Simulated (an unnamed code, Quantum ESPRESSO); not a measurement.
# Mg: heat capacity C_V against temperature, fitted and tested on a withheld row

This is not the structure that Mg takes at ambient pressure and room temperature (hexagonal, No. 194); it is a model or a phase of other conditions.

System: Mg, 1 Mg in the cell, space group Fm-3m. Cell as run: a = 3.136, b = 3.136, c = 3.136 Å, angles 60.0, 60.0, 60.0°, 1 atoms.

Method: DFT LDA, scalar-relativistic, plane waves, PseudoDojo norm-conserving pseudopotentials (Quantum ESPRESSO 7.5). Settings shared by all rows: cutoff 84 Ry, 12×12×12 k-mesh, Marzari-Vanderbilt occupations, smearing width 0.02 Ry, 4×4×4 q-mesh, acoustic sum rule “crystal”, DOS mesh 18×18×18. λ is 0.29 by Gaussian broadening on the dense mesh and 0.28 by the unnamed code's sums without a broadening; neither is converged in the meshes. These are harmonic frequencies at zero temperature: anharmonic shifts and linewidths and thermal expansion are left out. The structure comes from a database and need not be the phase that is stable at ambient conditions. The cutoff lies under the value recommended for these files.

Harmonic thermodynamic functions per atom, summed over the density of states scaled to three modes an atom; melting is ignored.

Computed values, one withheld:

| temperature (K) | heat capacity C_V (J/mol-atom/K) |
| --- | --- |
| 0 | 0.00 |
| 50 | 5.76 |
| 100 | 15.58 |
| 200 | 21.94 |
| 300 | ? |
| 400 | 24.14 |
| 500 | 24.42 |
| 600 | 24.58 |
| 700 | 24.68 |
| 800 | 24.74 |
| 900 | 24.78 |
| 1000 | 24.81 |

What heat capacity C_V should the row at temperature = 300 K hold? Fit a suitable law to the other rows.

**Law.** At high temperature the harmonic heat capacity approaches 3R as C_V = 3R (1 − Θ²/20T² + b/T⁴), a parabola in 1/T², with Θ the second-moment Debye temperature. Only rows above 0.85 × 3R are used. In symbols, C_V = c0 + c1 w + c2 w², w = 10⁴/T², with heat capacity C_V in J/mol-atom/K.

**Fit.** Least squares on 8 rows gives c0 = 24.9427, c1 = -13.1561 and c2 = 4.5812.

| temperature (K) | w | computed | fit | computed − fit |
| --- | --- | --- | --- | --- |
| 200 | 0.25 | 21.94 | 21.940 | 0.000 |
| 400 | 0.0625 | 24.14 | 24.138 | 0.002 |
| 500 | 0.04 | 24.42 | 24.424 | -0.004 |
| 600 | 0.027778 | 24.58 | 24.581 | -0.001 |
| 700 | 0.020408 | 24.68 | 24.676 | 0.004 |
| 800 | 0.015625 | 24.74 | 24.738 | 0.002 |
| 900 | 0.012346 | 24.78 | 24.781 | -0.001 |
| 1000 | 0.01 | 24.81 | 24.812 | -0.002 |

The intercept, 24.94, stands against 3R = 24.94 J/(mol K). From the linear term, Θ = √(−20 × 10⁴ c1 / c0) = 325 K.

**Prediction.** At temperature = 300 K, w = 0.11111, so the law predicts 23.537 J/mol-atom/K. The computed value is 23.54 J/mol-atom/K, within one unit of its last digit of the prediction. The row lies between fitted rows, so this is an interpolation. The miss is of the size of the rounding of the printed values.

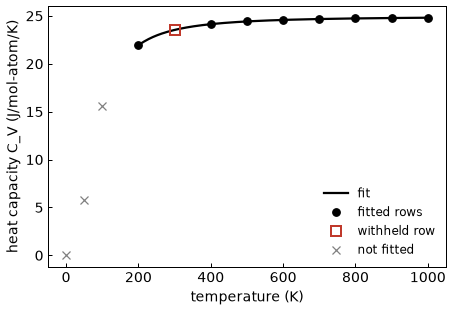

The rows, the fitted law and the withheld row.

Wall times in the study that this comes from, which may hold more runs than are used here (LDA, Mg, 1 atom, k-mesh 12×12×12, cutoff 84 Ry, q-mesh 4×4×4), on shared hosts:

| program | run | hardware | wall time |
| --- | --- | --- | --- |
| Quantum ESPRESSO's ph.x | phonons by linear response | 4 MPI ranks of Arm Neoverse V2 | 18 min |
| Quantum ESPRESSO's matdyn.x | phonon density of states, Eliashberg function | 1 thread of Arm Neoverse V2 | 7.7 s |

Each time is that of one step. Some steps read the files of earlier runs, which need not all be listed here.

[Hosts, paths, dates, database ids (printed as entryN), source tags and the programs' standing remarks are cut or masked in the printed files.]
